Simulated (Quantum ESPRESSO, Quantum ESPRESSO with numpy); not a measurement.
# CdF2: Seebeck coefficient, 900 K against p-type doping, fitted and tested on a withheld row

System: CdF2, 1 Cd and 2 F in the cell, space group Fm-3m. Cell as run: a = 3.753, b = 3.753, c = 3.753 Å, angles 60.0, 60.0, 60.0°, 3 atoms. From the study “Band extrema and thermoelectric coefficients of CdF2”.

Method: DFT LDA, scalar-relativistic, plane waves, GBRV ultrasoft pseudopotentials (Quantum ESPRESSO 7.5). Settings shared by all rows: cutoff 45 Ry. Semilocal functionals usually give gaps that are too small, and light masses that are too light along with them. Spin–orbit coupling is left out, which can shift and split bands of the heavier elements.

Mean of the diagonal.

The table, with one value held back:

| p-type doping (cm⁻³) | Seebeck coefficient, 900 K (μV/K) |
| --- | --- |
| 1.000e17 | 1118.4 |
| 1.000e18 | 920.0 |
| 3.000e18 | 825.3 |
| 1.000e19 | 721.6 |
| 3.000e19 | ? |
| 1.000e20 | 523.2 |
| 3.000e20 | 428.7 |
| 1.000e21 | 325.6 |

**Question.** Fit the rows given and predict the Seebeck coefficient, 900 K at p-type doping = 3.000e19 cm⁻³.

**Law.** For a non-degenerate semiconductor the Seebeck coefficient moves by (k/e) ln 10 = 198 μV/K for each decade of carriers, a straight line in log10 n. Only rows with |S| over 200 μV/K (a picked bound, near the onset of degeneracy) and past any maximum of |S| are used. In symbols, S = c0 + c1 log10 n, with Seebeck coefficient, 900 K in μV/K.

**Fit.** Least squares on 7 rows: the means are 19.1363 for log10 n and 694.686 for the value; the sums about the means are Sxx = 12.325 and Sxy = -2443.57. So c1 = Sxy/Sxx = -198.261 and c0 = 694.686 − c1 × 19.1363 = 4488.66.

| p-type doping (cm⁻³) | log10 n | computed | fit | computed − fit |
| --- | --- | --- | --- | --- |
| 1.000e17 | 17 | 1118.4 | 1118.22 | 0.18 |
| 1.000e18 | 18 | 920.0 | 919.96 | 0.04 |
| 3.000e18 | 18.477 | 825.3 | 825.39 | -0.09 |
| 1.000e19 | 19 | 721.6 | 721.70 | -0.10 |
| 1.000e20 | 20 | 523.2 | 523.44 | -0.24 |
| 3.000e20 | 20.477 | 428.7 | 428.87 | -0.17 |
| 1.000e21 | 21 | 325.6 | 325.18 | 0.42 |

The slope is -198 μV/K a decade, 100 % of the non-degenerate 198.

**Prediction.** At p-type doping = 3.000e19 cm⁻³, log10 n = 19.477, so the law predicts 627.13 μV/K. The computed value is 626.9 μV/K, 0.23 below the prediction (under 0.1 % of it). The row lies between fitted rows, so this is an interpolation. The miss is about equal to the rms residual of the fit, 0.21.

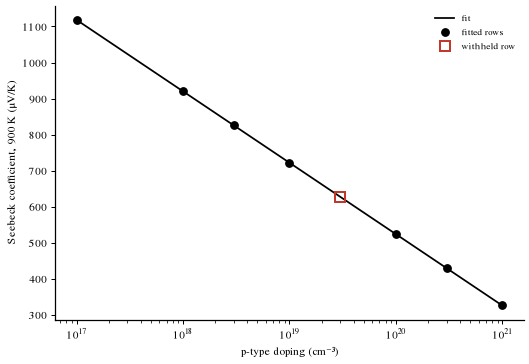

The rows, the fitted law and the withheld row.

Wall times in the study that this comes from, which may hold more runs than are used here (Quantum ESPRESSO's pw.x, LDA, CdF2, 3 atoms, cutoff 45 Ry), all on 4 MPI ranks of Arm Neoverse V1, shared host:

| run | k-mesh | dense mesh | runs | wall time |
| --- | --- | --- | --- | --- |
| SCF | 6×6×6 | – | 2 | 2.3 to 2.7 s each |
| cell relaxation | 6×6×6 | – | 1 | 9.8 s |
| states at fixed density | 18×18×18 | 18×18×18 | 1 | 19 s |
| bands at fixed density | – | – | 4 | 2.4 to 15 s each |

Each time is that of one step. Some steps read the files of earlier runs, which need not all be listed here.

[Hosts, paths, dates, database ids (printed as entryN), source tags and the programs' standing remarks are cut or masked in the printed files.]
